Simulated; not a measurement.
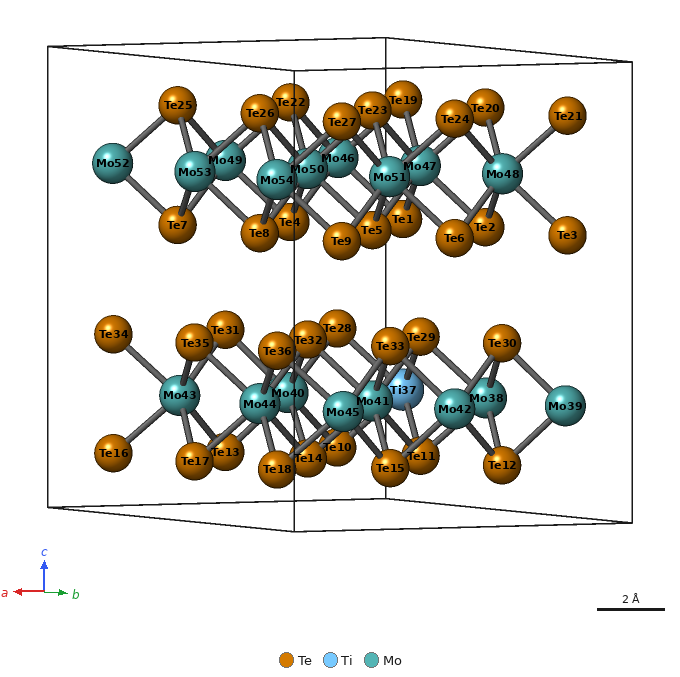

Fig. 1: The input geometry (ball-and-stick view of the cell of the calculation, seen at an oblique angle; atoms are numbered from 1 in the order of the input). An atom can appear more than once, as a periodic image. Near neighbours in the periodic cell (some may lie outside the picture): Te has 3 Mo at 2.70 to 2.74 Å; Te has 2 Mo at 2.74 Å and 1 Ti at 2.74 Å; Ti has 6 Te at 2.74 Å; Mo has 6 Te at 2.70 to 2.74 Å.

## Single-point calculation of TiMo17Te36 (part 1 of 3)

The run: single-point calculation of TiMo17Te36 (defect cell, 54 atoms in the cell). Method and program: DFT PBE, scalar-relativistic, plane waves, PAW, spin-polarised.

The structure derives from an entry of the Crystallography Open Database. Figures and captions count atoms from 1; the log counts them from 0 in places.

**Input**
```yaml
crystal:
  lattice:
    - [10.5546, 0.0, 0.0]
    - [-5.2773, 9.140552, 0.0]
    - [0.0, 0.0, 13.9736]
  atoms:
    - { symbol: Te, position: [0.1109000612, 0.2220841743, 0.6205031535] }
    - { symbol: Te, position: [0.1107345019, 0.5553235836, 0.6203454573] }
    - { symbol: Te, position: [0.1107041889, 0.8886746382, 0.6203524673] }
    - { symbol: Te, position: [0.4443281675, 0.2223275748, 0.6203539595] }
    - { symbol: Te, position: [0.444323023, 0.5553119411, 0.6203322448] }
    - { symbol: Te, position: [0.4442534465, 0.8887815607, 0.6205410231] }
    - { symbol: Te, position: [0.7777370674, 0.222351216, 0.6203606476] }
    - { symbol: Te, position: [0.7776049069, 0.5554895992, 0.6199748699] }
    - { symbol: Te, position: [0.7776982282, 0.8887122294, 0.6203291605] }
    - { symbol: Te, position: [0.2236432536, 0.109555997, 0.1212006809], spin: 0.2 }
    - { symbol: Te, position: [0.2235517794, 0.4475710615, 0.1210389294], spin: 0.2 }
    - { symbol: Te, position: [0.2237836876, 0.7785599558, 0.117827208] }
    - { symbol: Te, position: [0.5544236084, 0.1093736091, 0.1177584614] }
    - { symbol: Te, position: [0.5543341634, 0.4439448985, 0.1212916215] }
    - { symbol: Te, position: [0.5542869707, 0.778431212, 0.1178194745] }
    - { symbol: Te, position: [0.8853979347, 0.1095828217, 0.1212262718], spin: 0.2 }
    - { symbol: Te, position: [0.889182487, 0.4439990277, 0.1213943704] }
    - { symbol: Te, position: [0.88921211, 0.778990666, 0.1214582488] }
    - { symbol: Te, position: [0.1109010501, 0.222089569, 0.8797141292] }
    - { symbol: Te, position: [0.110712027, 0.5553132805, 0.8798640759] }
    - { symbol: Te, position: [0.1106948486, 0.8886658043, 0.879864594] }
    - { symbol: Te, position: [0.4443463138, 0.2223336075, 0.8798379983] }
    - { symbol: Te, position: [0.4443465991, 0.5553256589, 0.8798609568] }
    - { symbol: Te, position: [0.4442731164, 0.8887882227, 0.8796819414] }
    - { symbol: Te, position: [0.7777246706, 0.2223642996, 0.8798492993] }
    - { symbol: Te, position: [0.7775995084, 0.5554845309, 0.8802165347] }
    - { symbol: Te, position: [0.777690597, 0.8886955316, 0.8798774025] }
    - { symbol: Te, position: [0.2236452445, 0.1095480878, 0.3792584038], spin: 0.2 }
    - { symbol: Te, position: [0.2235587391, 0.4475747568, 0.3794141133], spin: 0.2 }
    - { symbol: Te, position: [0.2238109669, 0.7785683743, 0.3826186985] }
    - { symbol: Te, position: [0.5544306991, 0.109347506, 0.3826734758] }
    - { symbol: Te, position: [0.5543356853, 0.443943045, 0.3791678366] }
    - { symbol: Te, position: [0.5542767685, 0.7784573263, 0.3826148496] }
    - { symbol: Te, position: [0.8853691867, 0.1095763077, 0.3792044244], spin: 0.2 }
    - { symbol: Te, position: [0.8891779004, 0.4439837798, 0.37907105] }
    - { symbol: Te, position: [0.8892238967, 0.7790029377, 0.3789983226] }
    - { symbol: Ti, position: [0.1110546901, 0.2225230549, 0.2502409693], spin: 0.15 }
    - { symbol: Mo, position: [0.1129343418, 0.5629613428, 0.2502385888], spin: 0.11 }
    - { symbol: Mo, position: [0.1131323703, 0.8834278893, 0.2502309428], spin: 0.12 }
    - { symbol: Mo, position: [0.4498395609, 0.220363382, 0.2502416582], spin: 0.11 }
    - { symbol: Mo, position: [0.4496129903, 0.5627536996, 0.2502337071], spin: 0.11 }
    - { symbol: Mo, position: [0.4442556544, 0.8888813719, 0.2502246201] }
    - { symbol: Mo, position: [0.7698620309, 0.2202678644, 0.2502246911], spin: 0.11 }
    - { symbol: Mo, position: [0.7774909131, 0.5556031349, 0.2502487703], spin: 0.08 }
    - { symbol: Mo, position: [0.7697451437, 0.8833781568, 0.2502329808], spin: 0.12 }
    - { symbol: Mo, position: [0.2221818937, 0.1108352123, 0.7501042484] }
    - { symbol: Mo, position: [0.2222048962, 0.4446489642, 0.7501016711] }
    - { symbol: Mo, position: [0.2218127186, 0.7775320952, 0.7501116632] }
    - { symbol: Mo, position: [0.5554867691, 0.1112146235, 0.7500955548] }
    - { symbol: Mo, position: [0.5557661896, 0.4445681521, 0.750092289] }
    - { symbol: Mo, position: [0.5554680221, 0.777543919, 0.7500938353] }
    - { symbol: Mo, position: [0.888348625, 0.1108184236, 0.7501057123] }
    - { symbol: Mo, position: [0.8885356578, 0.4446014294, 0.7500877048] }
    - { symbol: Mo, position: [0.8884772172, 0.777273305, 0.7500918446] }
magnetization:
  spin_polarized: true
basis:
  ecutwfc: 420
  fft_grid_basis: typed
kpoints:
  mp_grid: { grid: [3, 3, 1] }
hamiltonian:
  xc: pbe
  pseudopotentials: { kind: paw }
scf:
  occupations: { method: gaussian, width: 0.05 }
output:
  forces: true
  stress: false
  eigenvalues: true
  bader: true
  write_density: true
  volumetric_format: npy
  populations: true
```

Hardware: 8 threads of Arm Neoverse N1, 24 GiB of memory available, shared host.

Run as:
```bash
dft run input.yaml --threads 8 --pin off --max-ram 16384MiB --backend cpu --events-out ev --progress --plain --runs-dir out
```

**The program's output**
```
Engine: dft, aarch64-unknown-linux-gnu
Pseudopotentials: kind: paw
Pseudopotential: Te, paw, valence charge 16, recommended cutoff 420 eV (normal), Te.paw
Pseudopotential: Ti, paw, valence charge 12, recommended cutoff 420 eV (normal), Ti.paw
Pseudopotential: Mo, paw, valence charge 14, recommended cutoff 420 eV (normal), Mo.paw
Functional definition: PBE
  parameter kappa = 0.804
  parameter beta = 0.06672455060314922
  exchange = pbe_x(kappa = kappa, mu = beta*pi^2/3)
  correlation = pbe_c(beta = beta)
Crystal: 54 atoms, lattice volume = 1348.101 Å³
Basis set: ecut = 420 eV, 26369 PW (Γ), exchange–correlation on 144×144×192 points (8 copies of the dense FFT grid, shifted against one another)
Bands: 497, of which v1, the nominal top of the filled ones, is band 413 counted from 1 (412 counted from 0)
Symmetry: 1 space group operations
Space group: P1 (ITA 1), of the structure as read, at distance tolerance 1.1e-4 Å
Magnetic group: BNS 1.1 (UNI 1), of the structure as read, at distance tolerance 1.1e-4 Å
k-points: 5 of 9 (time reversal used)
Non-local potential: Te, projectors of the file, l = 0: 2, l = 1: 2, l = 2: 2, l = 3: 2
Non-local potential: Ti, projectors of the file, l = 0: 3, l = 1: 2, l = 2: 3, l = 3: 1
Non-local potential: Mo, projectors of the file, l = 0: 3, l = 1: 2, l = 2: 2, l = 3: 1
PAW form: soft (Blöchl's): semilocal exchange-correlation on the pseudo side does not see the compensation charge
PAW one-centre angular grid: Te, 590 points (default); XC on 64 Gauss nodes
PAW one-centre angular grid: Ti, 590 points (default); XC on 64 Gauss nodes
PAW one-centre angular grid: Mo, 590 points (default); XC on 64 Gauss nodes
Initial density: superposition of atomic densities (chi_scale 0.1, normalization cell, long waves kept (reshape's long-wave potential 0.20 eV rms))
Starting moments: Σ|m| = 2.11 μB on 14 of 54 sites
Initial wavefunctions: pseudopotential atomic-orbital guess
Functional: x = pbe(κ = 0.804, μ = 0.2195149727645171), c = pbe(β = 0.06672455060314922)
SCF iter   1: F=—  HF=-338058.412987 eV  |F-HF|=—  |Δ(HF+E_count)|=         —  Δρ=2.67e-2 (↑2.65e-2 ↓2.67e-2)  dr2=9.01e1  dr2_m=4.83e-2  M=0.064 μB ∫|m|=0.207 μB  β_m=0.30  ethr=3.10e-3  ⟨swp⟩=6.0  Hψ=21009  notcnv=0  defer=9
Mixer restart at iter 1: flushing history
preconditioner: auto → Kerker (q_TF=auto, 2.514 Å⁻¹)  [metal: Δε(μ)=0.040 eV  Ē_g=7.426 eV  σ=0.050 eV  W_gap=0.41  n_scr=340 (ndim 8)  ℏωp=18.1 eV  f_vac=0.006  D(μ)=33.94/eV (n_scr^D=224)]
spin=Collinear: Kerker preconditioning applied to the charge; magnetization (m = ρ↑ − ρ↓) channel mixes plain (no charge-response kernel on spin).
SCF iter   2: F=—  HF=-338051.555745 eV  |F-HF|=—  |Δ(HF+E_count)|=    6.86e0  Δρ=1.61e-2 (↑1.60e-2 ↓1.61e-2)  dr2=4.18e1  dr2_m=2.32e-2  M=0.108 μB ∫|m|=0.187 μB  β_m=0.48  ethr=3.10e-3  ⟨swp⟩=3.0  Hψ=8001  notcnv=0  defer=767
SCF iter   3: F=—  HF=-338046.364991 eV  |F-HF|=—  |Δ(HF+E_count)|=    5.19e0  Δρ=6.91e-3 (↑6.73e-3 ↓6.91e-3)  dr2=1.58e1  dr2_m=2.55e-3  M=0.044 μB ∫|m|=0.086 μB  β_m=0.73  ethr=3.10e-3  ⟨swp⟩=2.8  Hψ=6165  notcnv=0  defer=767
SCF iter   4: F=—  HF=-338044.285008 eV  |F-HF|=—  |Δ(HF+E_count)|=    2.08e0  Δρ=4.49e-3 (↑4.49e-3 ↓4.48e-3)  dr2=6.03e0  dr2_m=4.61e-5  M=-0.006 μB ∫|m|=0.015 μB  β_m=0.75  ethr=1.92e-3  ⟨swp⟩=2.4  Hψ=6004  notcnv=0  defer=766
SCF iter   5: F=—  HF=-338044.230333 eV  |F-HF|=—  |Δ(HF+E_count)|=   5.47e-2  Δρ=3.43e-3 (↑3.42e-3 ↓3.43e-3)  dr2=2.00e0  dr2_m=3.01e-5  M=-0.021 μB ∫|m|=0.022 μB  β_m=0.72  ethr=7.29e-4  ⟨swp⟩=3.0  Hψ=9024  notcnv=0  defer=766
SCF iter   6: F=—  HF=-338044.130766 eV  |F-HF|=—  |Δ(HF+E_count)|=   9.96e-2  Δρ=1.19e-3 (↑1.19e-3 ↓1.17e-3)  dr2=3.42e-1  dr2_m=4.37e-6  M=-0.022 μB ∫|m|=0.023 μB  β_m=0.79  ethr=2.43e-4  ⟨swp⟩=2.0  Hψ=7194  notcnv=0  defer=766
SCF iter   7: F=—  HF=-338044.133145 eV  |F-HF|=—  |Δ(HF+E_count)|=   2.38e-3  Δρ=6.73e-4 (↑6.73e-4 ↓6.68e-4)  dr2=1.88e-1  dr2_m=2.11e-6  M=-0.031 μB ∫|m|=0.032 μB  β_m=0.84  ethr=4.14e-5  ⟨swp⟩=2.0  Hψ=9304  notcnv=0  defer=766
SCF iter   8: F=—  HF=-338044.126909 eV  |F-HF|=—  |Δ(HF+E_count)|=   6.24e-3  Δρ=5.95e-4 (↑5.75e-4 ↓5.95e-4)  dr2=9.02e-2  dr2_m=1.86e-5  M=-0.058 μB ∫|m|=0.061 μB  β_m=0.78  ethr=2.28e-5  ⟨swp⟩=2.0  Hψ=6650  notcnv=0  defer=766
SCF iter   9: F=—  HF=-338044.123700 eV  |F-HF|=—  |Δ(HF+E_count)|=   3.21e-3  Δρ=3.74e-4 (↑3.37e-4 ↓3.74e-4)  dr2=3.13e-2  dr2_m=5.89e-5  M=-0.096 μB ∫|m|=0.100 μB  β_m=0.71  ethr=1.09e-5  ⟨swp⟩=2.0  Hψ=5519  notcnv=0  defer=766
SCF iter  10: F=—  HF=-338044.122103 eV  |F-HF|=—  |Δ(HF+E_count)|=   1.60e-3  Δρ=2.75e-4 (↑2.75e-4 ↓2.39e-4)  dr2=8.02e-3  dr2_m=3.72e-4  M=-0.203 μB ∫|m|=0.210 μB  β_m=0.71  ethr=3.79e-6  ⟨swp⟩=2.0  Hψ=8939  notcnv=0  defer=766
SCF iter  11: F=—  HF=-338044.123329 eV  |F-HF|=—  |Δ(HF+E_count)|=   1.23e-3  Δρ=3.44e-4 (↑3.21e-4 ↓3.44e-4)  dr2=3.07e-3  dr2_m=1.29e-3  M=-0.387 μB ∫|m|=0.401 μB  β_m=0.85  ethr=9.71e-7  ⟨swp⟩=3.2  Hψ=9432  notcnv=0  defer=760
SCF iter  12: F=—  HF=-338044.126431 eV  |F-HF|=—  |Δ(HF+E_count)|=   3.10e-3  Δρ=6.11e-4 (↑6.11e-4 ↓5.78e-4)  dr2=6.66e-4  dr2_m=4.31e-3  M=-0.788 μB ∫|m|=0.821 μB  β_m=0.93  ethr=3.72e-7  ⟨swp⟩=2.0  Hψ=6977  notcnv=0  defer=760
SCF iter  13: F=—  HF=-338044.128829 eV  |F-HF|=—  |Δ(HF+E_count)|=   2.40e-3  Δρ=6.12e-4 (↑6.12e-4 ↓5.60e-4)  dr2=4.83e-4  dr2_m=4.22e-3  M=-1.027 μB ∫|m|=1.081 μB  β_m=0.50  ethr=8.06e-8  ⟨swp⟩=2.3  Hψ=9016  notcnv=0  defer=760
SCF iter  14: F=-338044.130379 eV  HF=-338044.131169 eV  |F-HF|=7.90e-4  |Δ(HF+E_count)|=   2.34e-3  Δρ=5.03e-4 (↑5.03e-4 ↓4.49e-4)  dr2=1.02e-3  dr2_m=2.74e-3  M=-1.217 μB ∫|m|=1.302 μB  β_m=0.18  ethr=5.84e-8  ⟨swp⟩=3.0  Hψ=9243  notcnv=0  defer=760
SCF iter  15: F=-338044.131818 eV  HF=-338044.131984 eV  |F-HF|=1.65e-4  |Δ(HF+E_count)|=   8.14e-4  Δρ=2.72e-4 (↑2.72e-4 ↓2.60e-4)  dr2=6.38e-4  dr2_m=8.17e-4  M=-1.314 μB ∫|m|=1.431 μB  β_m=0.81  ethr=5.84e-8  ⟨swp⟩=2.7  Hψ=9032  notcnv=0  defer=760
SCF iter  16: F=-338044.130707 eV  HF=-338044.132016 eV  |F-HF|=1.31e-3  |Δ(HF+E_count)|=   3.24e-5  Δρ=5.04e-4 (↑4.65e-4 ↓5.04e-4)  dr2=1.41e-3  dr2_m=2.81e-3  M=-1.503 μB ∫|m|=1.727 μB  β_m=0.67  ethr=5.84e-8  ⟨swp⟩=3.0  Hψ=11025  notcnv=0  defer=760  recentre
SCF iter  17: F=-338044.132104 eV  HF=-338044.132259 eV  |F-HF|=1.55e-4  |Δ(HF+E_count)|=   2.43e-4  Δρ=2.50e-4 (↑2.50e-4 ↓2.47e-4)  dr2=2.71e-4  dr2_m=7.38e-4  M=-1.325 μB ∫|m|=1.452 μB  β_m=0.67  ethr=5.84e-8  ⟨swp⟩=3.0  Hψ=11009  notcnv=0  defer=760
SCF iter  18: F=-338044.132273 eV  HF=-338044.132337 eV  |F-HF|=6.46e-5  |Δ(HF+E_count)|=   7.82e-5  Δρ=2.54e-4 (↑2.52e-4 ↓2.54e-4)  dr2=5.04e-5  dr2_m=7.85e-4  M=-1.326 μB ∫|m|=1.457 μB  β_m=0.51  ethr=3.28e-8  ⟨swp⟩=2.0  Hψ=8617  notcnv=0  defer=760
SCF iter  19: F=-338044.132509 eV  HF=-338044.132525 eV  |F-HF|=1.59e-5  |Δ(HF+E_count)|=   1.88e-4  Δρ=1.15e-4 (↑1.11e-4 ↓1.15e-4)  dr2=1.63e-5  dr2_m=1.56e-4  M=-1.368 μB ∫|m|=1.521 μB  β_m=0.81  ethr=6.10e-9  ⟨swp⟩=3.0  Hψ=10782  notcnv=0  defer=760
SCF iter  20: F=-338044.132536 eV  HF=-338044.132553 eV  |F-HF|=1.61e-5  |Δ(HF+E_count)|=   2.76e-5  Δρ=4.42e-5 (↑4.42e-5 ↓3.63e-5)  dr2=2.15e-5  dr2_m=1.88e-5  M=-1.403 μB ∫|m|=1.577 μB  β_m=0.77  ethr=1.97e-9  ⟨swp⟩=3.0  Hψ=11050  notcnv=0  defer=760
SCF iter  21: F=-338044.132553 eV  HF=-338044.132558 eV  |F-HF|=4.51e-6  |Δ(HF+E_count)|=   5.29e-6  Δρ=1.76e-5 (↑1.76e-5 ↓1.74e-5)  dr2=6.09e-6  dr2_m=3.47e-6  M=-1.390 μB ∫|m|=1.556 μB  β_m=0.86  ethr=1.97e-9  ⟨swp⟩=3.0  Hψ=9278  notcnv=0  defer=760
SCF iter  22: F=-338044.132556 eV  HF=-338044.132559 eV  |F-HF|=2.26e-6  |Δ(HF+E_count)|=   7.12e-7  Δρ=6.81e-6 (↑6.81e-6 ↓5.06e-6)  dr2=3.03e-6  dr2_m=1.82e-7  M=-1.393 μB ∫|m|=1.561 μB  β_m=0.75  ethr=7.37e-10  ⟨swp⟩=2.0  Hψ=9070  notcnv=0  defer=760
SCF iter  23: F=-338044.132558 eV  HF=-338044.132559 eV  |F-HF|=3.54e-7  |Δ(HF+E_count)|=   3.71e-8  Δρ=1.68e-6 (↑1.64e-6 ↓1.68e-6)  dr2=5.96e-7  dr2_m=2.64e-9  M=-1.393 μB ∫|m|=1.562 μB  β_m=0.87  ethr=3.67e-10  ⟨swp⟩=2.0  Hψ=8932  notcnv=0  defer=760
SCF iter  24: F=-338044.132558 eV  HF=-338044.132559 eV  |F-HF|=6.65e-7  |Δ(HF+E_count)|=   4.48e-8  Δρ=2.01e-6 (↑2.01e-6 ↓1.99e-6)  dr2=7.73e-7  dr2_m=1.57e-10  M=-1.393 μB ∫|m|=1.562 μB  β_m=0.71  ethr=7.22e-11  ⟨swp⟩=2.0  Hψ=8933  notcnv=0  defer=760
SCF iter  25: F=-338044.132558 eV  HF=-338044.132559 eV  |F-HF|=8.05e-8  |Δ(HF+E_count)|=   3.37e-8  Δρ=7.97e-7 (↑7.15e-7 ↓7.97e-7)  dr2=1.24e-7  dr2_m=3.65e-10  M=-1.393 μB ∫|m|=1.562 μB  β_m=0.83  ethr=7.22e-11  ⟨swp⟩=2.0  Hψ=5342  notcnv=0  defer=760
SCF iter  26: F=-338044.132558 eV  HF=-338044.132559 eV  |F-HF|=8.34e-8  |Δ(HF+E_count)|=   1.32e-8  Δρ=7.38e-7 (↑7.38e-7 ↓7.07e-7)  dr2=9.98e-8  dr2_m=2.00e-10  M=-1.393 μB ∫|m|=1.562 μB  β_m=0.78  ethr=1.50e-11  ⟨swp⟩=2.0  Hψ=6605  notcnv=0  defer=760
SCF iter  27: F=-338044.132559 eV  HF=-338044.132559 eV  |F-HF|=1.81e-8  |Δ(HF+E_count)|=   2.74e-9  Δρ=4.73e-7 (↑4.73e-7 ↓3.83e-7)  dr2=2.27e-8  dr2_m=1.70e-10  M=-1.393 μB ∫|m|=1.562 μB  ethr=1.21e-11  ⟨swp⟩=11.3  Hψ=24058  notcnv=0
SCF 1 converged in 27 iterations: F = -338044.132559 eV  dr2 = 2.27e-8
  greatest PAW one-centre occupation: 0.999 electrons in one spin orbital (limit 2), on the Ti atom at site 36 (counted from 0), in its partial waves of l = 0
```
